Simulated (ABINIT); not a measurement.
# Band structure of KBr

KBr in the cubic space group Pm3̄m, with a = 4.043 Å. The plot shows bands calculated in ABINIT with the LDA functional (a plane-wave cutoff of 871 eV). Dots are the computed points. Zero is the top of the valence band.

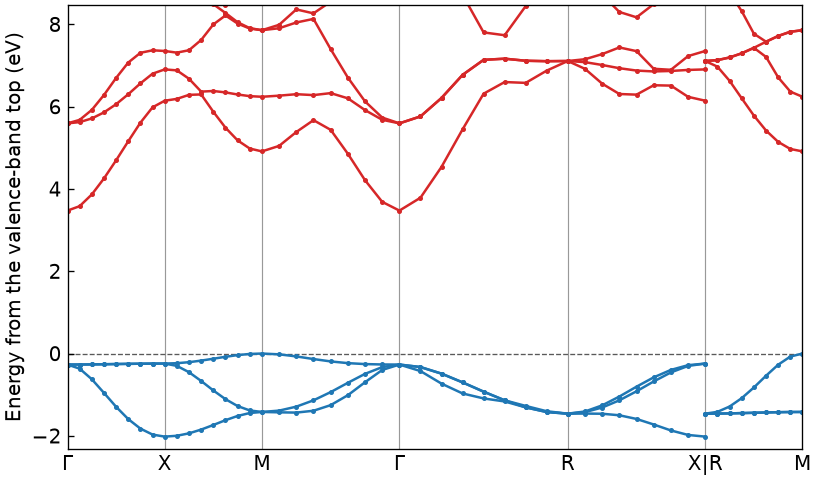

On the lines shown, the highest filled state is at M, the lowest empty one at Γ. That makes an indirect gap of 3.47 eV. Vertical transitions start at 3.74 eV, at Γ. The top valence bands (3 of them) reach down to −2.0 eV. Gaps from LDA tend to fall short of measured ones, often by a third or more. The run leaves out spin–orbit coupling, which splits some of these bands by up to a few tenths of an eV. This is not the usual form of KBr, which has the space group Fm3̄m.

| point | highest filled (eV) | lowest empty (eV) | difference (eV) |
| --- | --- | --- | --- |
| Γ | −0.27 | 3.47 | 3.74 |
| X | −0.24 | 6.14 | 6.39 |
| M | 0.00 | 4.91 | 4.91 |
| R | −1.46 | 7.11 | 8.57 |

Wall times in the study that this comes from, which may hold more runs than are used here (ABINIT, LDA, KBr, 2 atoms, cutoff 32 Ha), all on 1 thread of Intel Xeon 6975P-C (Granite Rapids), shared host:

| run | k-mesh | wall time |
| --- | --- | --- |
| SCF | 6×6×6 | 16 s |
| bands | – | 32 s |

Each time is that of one step. Some steps read the files of earlier runs, which need not all be listed here.
